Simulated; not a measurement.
**Run report: Ga$_{7}$FeAs$_{8}$, geometry relaxation (part 1 of 4)**

The run: geometry relaxation of Ga$_{7}$FeAs$_{8}$ (defect cell, 16 atoms in the cell). Method and program: DFT PBE, scalar-relativistic, plane waves, PAW, spin-polarised.

The structure derives from an entry of the Crystallography Open Database. Figures and captions count atoms from 1; the log counts them from 0 in places.

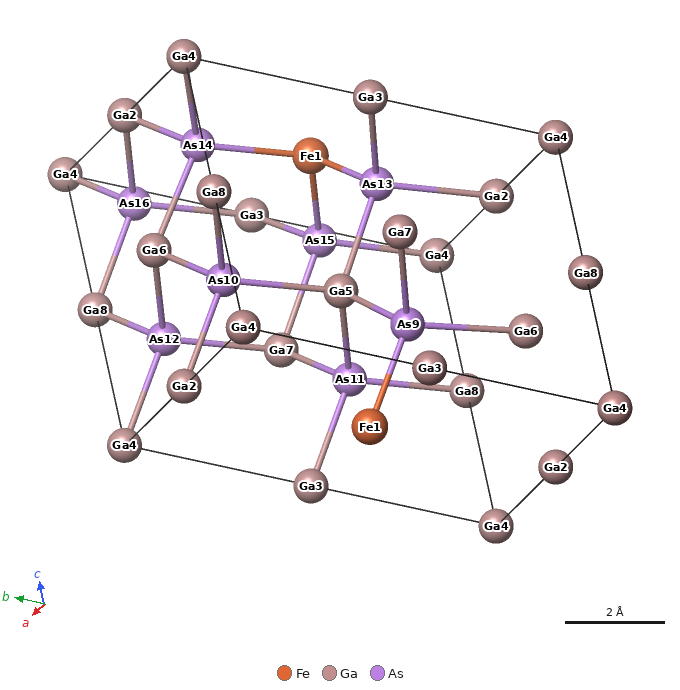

The input geometry (ball-and-stick view of the cell of the calculation, seen at an oblique angle; atoms are numbered from 1 in the order of the input).

## Results in brief

```csv
quantity,value
outcome,converged
electrons treated,227
free energy,−69814.4358 eV
Fermi energy,7.617 eV
gap on the k-point mesh,none (metallic)
net moment of the cell,2.70 μB
integrated absolute moment,3.15 μB
final volume,379.30 Å³
largest force (length of the vector) at the end,0.018 eV/Å
hardware,"2 threads of Intel Xeon @ 2.70GHz, 189 GiB of memory available, shared host"
wall time,38 min (CPU time 72 min)
peak memory,3.5 GiB
```

## The input
```yaml
crystal:
  lattice:
    - [0.0, 5.7453846542, -5.7453846542]
    - [5.7453846542, 5.7453846542, 0.0]
    - [5.7453846542, 0.0, -5.7453846542]
  atoms:
    - { symbol: Fe, position: [0.4992277934, 0.5013777377, -0.0008113533], spin: 1.0 }
    - { symbol: Ga, position: [0.4983978018, 0.001573208, -0.0011269792] }
    - { symbol: Ga, position: [1.0007264088, 0.4996480063, -0.0009833567] }
    - { symbol: Ga, position: [1.0001053755, 0.0015983287, -0.0008497201] }
    - { symbol: Ga, position: [0.4984987274, 0.4996195027, 0.5005284184] }
    - { symbol: Ga, position: [0.4984244739, 0.0021816249, 0.5004530122] }
    - { symbol: Ga, position: [1.0002987903, 0.4995393792, 0.5012152907] }
    - { symbol: Ga, position: [0.9996397106, 0.0006457823, 0.4997773537] }
    - { symbol: As, position: [0.3789419032, 0.3807755331, 0.3601646668] }
    - { symbol: As, position: [0.3746411406, 0.875613286, 0.3747833327] }
    - { symbol: As, position: [0.8744396599, 0.3756446982, 0.3749552416] }
    - { symbol: As, position: [0.8743968875, 0.8756259819, 0.3750051798] }
    - { symbol: As, position: [0.3791287963, 0.3803025278, 0.8794418665] }
    - { symbol: As, position: [0.3788492482, 0.8623941638, 0.8791045456] }
    - { symbol: As, position: [0.8597186581, 0.3807119886, 0.8799931912] }
    - { symbol: As, position: [0.8743994761, 0.875664863, 0.8748910476] }
  host:
    lattice:
      - [0.0, 2.8726923271, 2.8726923271]
      - [2.8726923271, 0.0, 2.8726923271]
      - [2.8726923271, 2.8726923271, 0.0]
    atoms:
      - { symbol: Ga, position: [0.0, 0.0, 0.0] }
      - { symbol: As, position: [0.25, 0.25, 0.25] }
basis:
  ecutwfc: 420
  xc_grid: 2
kpoints:
  mp_grid: { grid: [3, 3, 3], shift: [0.0, 0.0, 0.0] }
hamiltonian:
  xc: pbe
scf:
  occupations: { method: gaussian, width: 0.02 }
output:
  forces: true
  stress: false
  eigenvalues: true
  populations: true
  charged_corrections: { defect_position: [0.5, 0.5, 0.0] }
  write_density: true
  write_potential: true
  elf: true
  volumetric_format: npy
magnetization:
  spin_polarized: true
relax:
  adjacent_minimum: "off"
  f_tol: 0.025
  max_steps: 45
```

Run as:
```bash
dft run input.yaml --threads 2 --pin off --max-ram 5120MiB --backend cpu --events-out ev --progress --plain --runs-dir out
```

## Output
```
Engine: dft, x86_64-unknown-linux-gnu
Pseudopotentials: kind: paw
Pseudopotential: Fe, paw, valence charge 16, recommended cutoff 420 eV (normal), Fe.paw
Pseudopotential: Ga, paw, valence charge 13, recommended cutoff 420 eV (normal), Ga.paw
Pseudopotential: As, paw, valence charge 15, recommended cutoff 420 eV (normal), As.paw
Functional definition: PBE
  parameter kappa = 0.804
  parameter beta = 0.06672455060314922
  exchange = pbe_x(kappa = kappa, mu = beta*pi^2/3)
  correlation = pbe_c(beta = beta)
Crystal: 16 atoms, lattice volume = 379.304 Å³
Basis set: ecut = 420 eV, 7391 PW (Γ), exchange–correlation on 120×120×120 points (8 copies of the dense FFT grid, shifted against one another)
Bands: 137, of which v1, the nominal top of the filled ones, is band 114 counted from 1 (113 counted from 0)
Symmetry: 1 space group operations
Space group: P1 (ITA 1), of the structure as read, at distance tolerance 7.2e-5 Å
Magnetic group: BNS 1.1 (UNI 1), of the structure as read, at distance tolerance 7.2e-5 Å
k-points: 14 of 27 (time reversal used)
Non-local potential: Fe, projectors of the file, l = 0: 3, l = 1: 2, l = 2: 3, l = 3: 1
Non-local potential: Ga, projectors of the file, l = 0: 2, l = 1: 2, l = 2: 3, l = 3: 1
Non-local potential: As, projectors of the file, l = 0: 2, l = 1: 2, l = 2: 3, l = 3: 1
PAW form: soft (Blöchl's): semilocal exchange-correlation on the pseudo side does not see the compensation charge
PAW one-centre angular grid: Fe, 590 points (default); XC on 64 Gauss nodes
PAW one-centre angular grid: Ga, 590 points (default); XC on 64 Gauss nodes
PAW one-centre angular grid: As, 590 points (default); XC on 64 Gauss nodes
Initial density: superposition of atomic densities (chi_scale 0.1, normalization cell)
Starting moments: Σ|m| = 1 μB on 1 of 16 sites
Initial wavefunctions: pseudopotential atomic-orbital guess
Functional: x = pbe(κ = 0.804, μ = 0.2195149727645171), c = pbe(β = 0.06672455060314922)
iter 1 solved again at ethr=2.12e-3 eV; its pass at ethr=3.10e-3 eV (dr2=4.80e0 eV) is discarded
SCF iter   1: F=—  HF=-69813.838149 eV  |F-HF|=—  |Δ(HF+E_count)|=         —  Δρ=1.99e-2 (↑1.93e-2 ↓1.99e-2)  dr2=4.84e0  dr2_m=3.40e-1  M=1.683 μB ∫|m|=1.707 μB  β_m=0.30  ethr=2.12e-3  ⟨swp⟩=1.0  Hψ=17332  notcnv=0
Mixer restart at iter 1: flushing history
preconditioner: auto → Resta (q_TF=auto, 2.505 Å⁻¹)  ε∞=4.0  [insulator: Δε(μ)=0.029 eV  Ē_g=12.925 eV  σ=0.020 eV  W_gap=0.69  n_scr=112 (ndim 8)  ℏωp=22.5 eV  f_vac=0.007  D(μ)=17.55/eV (n_scr^D=168)  ε∞_Penn≈4.0]
spin=Collinear: Resta preconditioning applied to the charge; magnetization (m = ρ↑ − ρ↓) channel mixes plain (no charge-response kernel on spin).
SCF iter   2: F=—  HF=-69813.742647 eV  |F-HF|=—  |Δ(HF+E_count)|=   9.55e-2  Δρ=1.60e-2 (↑1.60e-2 ↓1.58e-2)  dr2=2.65e0  dr2_m=2.64e-1  M=1.815 μB ∫|m|=1.859 μB  β_m=0.65  ethr=2.12e-3  ⟨swp⟩=2.0  Hψ=4479  notcnv=0
SCF iter   3: F=—  HF=-69814.473264 eV  |F-HF|=—  |Δ(HF+E_count)|=   7.31e-1  Δρ=1.15e-2 (↑6.03e-3 ↓1.15e-2)  dr2=7.80e-1  dr2_m=3.74e-2  M=1.815 μB ∫|m|=2.136 μB  β_m=0.57  ethr=1.17e-3  ⟨swp⟩=3.4  Hψ=8079  notcnv=0  defer=301
SCF iter   4: F=—  HF=-69814.351898 eV  |F-HF|=—  |Δ(HF+E_count)|=   1.21e-1  Δρ=7.07e-3 (↑7.07e-3 ↓2.09e-3)  dr2=1.83e-1  dr2_m=5.10e-2  M=1.815 μB ∫|m|=2.272 μB  β_m=0.55  ethr=3.44e-4  ⟨swp⟩=3.0  Hψ=7805  notcnv=0  defer=489
SCF iter   5: F=—  HF=-69814.374743 eV  |F-HF|=—  |Δ(HF+E_count)|=         —  Δρ=6.34e-3 (↑4.49e-3 ↓6.34e-3)  dr2=3.15e-2  dr2_m=9.62e-2  M=1.832 μB ∫|m|=2.557 μB  β_m=0.55  ethr=8.07e-5  ⟨swp⟩=3.0  Hψ=7556  notcnv=0  defer=489
Mixer restart at iter 5: flushing history
SCF iter   6: F=—  HF=-69814.416314 eV  |F-HF|=—  |Δ(HF+E_count)|=   4.16e-2  Δρ=8.70e-3 (↑8.45e-3 ↓8.70e-3)  dr2=1.46e-2  dr2_m=2.46e-1  M=2.248 μB ∫|m|=2.817 μB  β_m=0.77  ethr=1.39e-5  ⟨swp⟩=2.9  Hψ=7594  notcnv=0  defer=488
SCF iter   7: F=—  HF=-69814.422022 eV  |F-HF|=—  |Δ(HF+E_count)|=   5.71e-3  Δρ=6.52e-3 (↑6.52e-3 ↓6.51e-3)  dr2=8.24e-3  dr2_m=1.42e-1  M=2.333 μB ∫|m|=2.898 μB  β_m=0.57  ethr=6.43e-6  ⟨swp⟩=2.0  Hψ=5832  notcnv=0  defer=488
SCF iter   8: F=—  HF=-69814.430748 eV  |F-HF|=—  |Δ(HF+E_count)|=   8.73e-3  Δρ=6.12e-3 (↑5.13e-3 ↓6.12e-3)  dr2=1.15e-2  dr2_m=1.05e-1  M=2.594 μB ∫|m|=3.054 μB  β_m=0.58  ethr=3.63e-6  ⟨swp⟩=2.9  Hψ=7342  notcnv=0  defer=488
SCF iter   9: F=-69814.432111 eV  HF=-69814.436498 eV  |F-HF|=4.39e-3  |Δ(HF+E_count)|=   5.75e-3  Δρ=2.20e-3 (↑2.20e-3 ↓1.15e-3)  dr2=4.95e-3  dr2_m=8.73e-3  M=2.704 μB ∫|m|=3.153 μB  β_m=0.48  ethr=3.63e-6  ⟨swp⟩=2.5  Hψ=7501  notcnv=0  defer=489
SCF iter  10: F=-69814.435547 eV  HF=-69814.435627 eV  |F-HF|=8.05e-5  |Δ(HF+E_count)|=   8.71e-4  Δρ=1.09e-3 (↑9.56e-4 ↓1.09e-3)  dr2=3.84e-4  dr2_m=3.38e-3  M=2.704 μB ∫|m|=3.156 μB  β_m=0.58  ethr=2.18e-6  ⟨swp⟩=2.0  Hψ=7351  notcnv=0  defer=501
SCF iter  11: F=-69814.435741 eV  HF=-69814.435749 eV  |F-HF|=7.64e-6  |Δ(HF+E_count)|=   1.22e-4  Δρ=5.06e-4 (↑5.06e-4 ↓5.05e-4)  dr2=8.26e-5  dr2_m=8.10e-4  M=2.704 μB ∫|m|=3.155 μB  β_m=0.69  ethr=1.69e-7  ⟨swp⟩=2.0  Hψ=6999  notcnv=0  defer=501
SCF iter  12: F=-69814.435784 eV  HF=-69814.435782 eV  |F-HF|=2.03e-6  |Δ(HF+E_count)|=   3.36e-5  Δρ=4.90e-5 (↑1.50e-5 ↓4.90e-5)  dr2=4.51e-6  dr2_m=2.35e-6  M=2.704 μB ∫|m|=3.156 μB  β_m=0.83  ethr=3.64e-8  ⟨swp⟩=2.0  Hψ=7016  notcnv=0  defer=501
SCF iter  13: F=-69814.435778 eV  HF=-69814.435786 eV  |F-HF|=7.18e-6  |Δ(HF+E_count)|=   3.13e-6  Δρ=1.04e-4 (↑4.75e-5 ↓1.04e-4)  dr2=1.37e-5  dr2_m=1.89e-5  M=2.704 μB ∫|m|=3.155 μB  β_m=0.83  ethr=1.99e-9  ⟨swp⟩=2.0  Hψ=7016  notcnv=0  defer=501
SCF iter  14: F=-69814.435787 eV  HF=-69814.435787 eV  |F-HF|=8.44e-9  |Δ(HF+E_count)|=   1.88e-6  Δρ=2.56e-5 (↑2.56e-5 ↓2.38e-5)  dr2=5.21e-7  dr2_m=1.81e-6  M=2.704 μB ∫|m|=3.156 μB  β_m=0.91  ethr=1.99e-9  ⟨swp⟩=2.1  Hψ=7023  notcnv=0  defer=501
SCF iter  15: F=-69814.435788 eV  HF=-69814.435788 eV  |F-HF|=5.20e-7  |Δ(HF+E_count)|=   9.80e-7  Δρ=6.53e-5 (↑1.07e-5 ↓6.53e-5)  dr2=4.09e-6  dr2_m=4.05e-6  M=2.704 μB ∫|m|=3.156 μB  ethr=2.29e-10  ⟨swp⟩=10.8  Hψ=29850  notcnv=0
at 1 of the mixer's solves, the last at iteration 8, it left a direction of its history that read negative out of its fit and stepped the other way along it
SCF 1 converged in 15 iterations: F = -69814.435788 eV  dr2 = 4.09e-6
  greatest PAW one-centre occupation: 1.002 electrons in one spin orbital (limit 2), on the Fe atom at site 0 (counted from 0), in its partial waves of l = 1
relax step   1: F+E_penalty+E_count = -69814.43578788 eV  Δ(F+E_penalty+E_count) = +0.000e0 eV  max|allowed force component| = 1.317e-2 eV/Å  Δτ_max = 0.0000 Å  (15 SCF iters, dr2 threshold 1.56e-5 eV, accepted)
Initial density: handed on by an earlier stage of this run
Starting moments: Σ|m| = 1 μB on 1 of 16 sites; this step starts from the density that it was given
Initial wavefunctions: those handed on with the density
iter 1 solved again at ethr=1.33e-10 eV; its pass at ethr=3.10e-3 eV (dr2=3.02e-7 eV) is discarded
```
